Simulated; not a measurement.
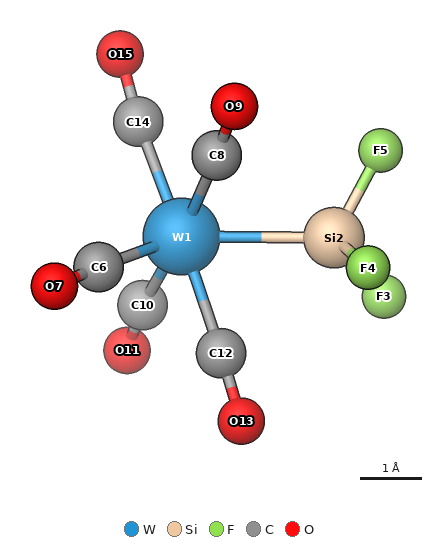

Fig. 1: The input geometry (ball-and-stick view, seen at an oblique angle; atoms are numbered from 1 in the order of the input). Sticks mark near contacts.

**C5F3O5SiW (charge −1): single-point calculation**

The run: single-point calculation of C5F3O5SiW, charge −1, multiplicity 3. Method and program: UKS PBE0-D4/def2-SVP.

The geometry comes from this level: r2SCAN-D4/def2-SVP.

Input file
```yaml
crystal:
  periodic: [false, false, false]
  atoms:
    - {symbol: W, position_ang: [-0.292220, -0.271163, -0.472319]}
    - {symbol: Si, position_ang: [0.380159, 0.381625, 1.857188]}
    - {symbol: F, position_ang: [-0.770484, 1.073066, 2.792365]}
    - {symbol: F, position_ang: [1.592182, 1.469628, 1.938014]}
    - {symbol: F, position_ang: [0.921777, -0.817590, 2.829142]}
    - {symbol: C, position_ang: [0.458030, 0.363276, -2.202352]}
    - {symbol: O, position_ang: [0.953796, 0.788664, -3.164024]}
    - {symbol: C, position_ang: [1.648540, -0.833157, -0.135025]}
    - {symbol: O, position_ang: [2.743676, -1.213710, 0.033076]}
    - {symbol: C, position_ang: [-2.357050, 0.015734, -0.782377]}
    - {symbol: O, position_ang: [-3.478435, 0.324803, -0.890816]}
    - {symbol: C, position_ang: [-0.637389, 1.728204, -0.190095]}
    - {symbol: O, position_ang: [-0.892145, 2.863806, -0.057055]}
    - {symbol: C, position_ang: [-0.229365, -2.361488, -0.736794]}
    - {symbol: O, position_ang: [-0.041074, -3.511699, -0.818918]}
basis:
  gaussian: {orbitals: def2-SVP, initial_orbitals: start.molden}
total_charge: -1
magnetization: {spin_polarized: true, initial_magnetization: 2}
hamiltonian: {xc: pbe0, dispersion: d4}
scf: {omitted_lower_state_checks: [starts]}
output: {orbitals: {seedname: orbitals}}
```

Hardware: 4 threads of Intel Xeon @ 2.50GHz, 180 GiB of memory available, shared host.

Launch command:
```bash
dft run in.yaml --threads 4 --pin off --events-out ev --progress --plain --max-ram 9574MiB
```

Output
```
Functional definition: PBE0
  name "PBE0"
  cite "Adamo & Barone, J. Chem. Phys. 110, 6158 (1999) doi:10.1063/1.478522"
  cite "Perdew, Burke & Ernzerhof, Phys. Rev. Lett. 77, 3865 (1996) doi:10.1103/PhysRevLett.77.3865"
  parent pbe
  parameter a = 0.25
  parameter kappa = 0.804
  parameter beta = 0.06672455060314922
  exchange = (1 - a)*pbe_x(kappa = kappa, mu = beta*pi^2/3) + a*exact_x
  correlation = pbe_c(beta = beta)
these checks for a lower state are left out or cut short: starts
2221 factors; integrals over basis functions are off by at most 1.2e-3 eV
mean field evaluation 1: about -33232.5144 eV, gradient 4.4e0 eV
mean field evaluation 2: about -33232.6158 eV, gradient 1.2e-1 eV
mean field evaluation 4: about -33233.1516 eV, gradient 5.0e-3 eV
mean field evaluation 8: about -33233.1516 eV, gradient 5.4e-5 eV
mean field -33233.15157075 eV, -1221.2957939860 hartree, gradient 1.1e-5 eV, S^2 2.016315; 0 other end points of the search recorded, 0 dependent functions left out
reference -33233.15162120 eV, -1221.2957958399 hartree; 64, 62 occupied and 168, 170 virtual orbitals, 2221 factors
Total energy: -33233.78367815 eV, -1221.3190235044 hartree
Checks for a lower state left out: starts
```

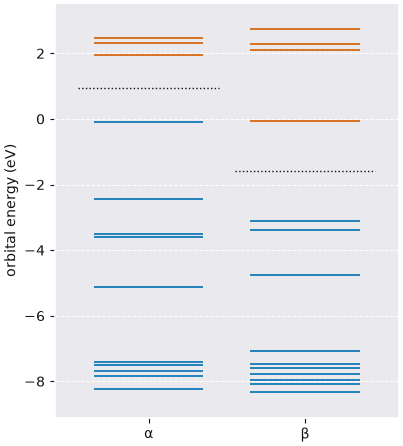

Fig. 2: Orbital energies near the frontier for α and β spins; the dotted line parts filled from empty levels, and levels within 0.02 eV of each other stand side by side. α: highest filled −0.09 eV, lowest empty 1.95 eV, 2.04 eV apart; β: highest filled −3.12 eV, lowest empty −0.07 eV, 3.05 eV apart.

Results in brief

| quantity | value |
| --- | --- |
| outcome | converged |
| total energy | −33233.7837 eV |
| mean-field energy | −33233.1516 eV |
| dispersion energy | −0.6321 eV |
| ⟨S²⟩ | 2.016 |
| SCF solution under orbital rotations | stable |
| HOMO (either spin) | −0.09 eV |
| LUMO (either spin) | −0.07 eV |
| wall time | 32 s (CPU time 1.9 min) |
| peak memory | 1.2 GiB |
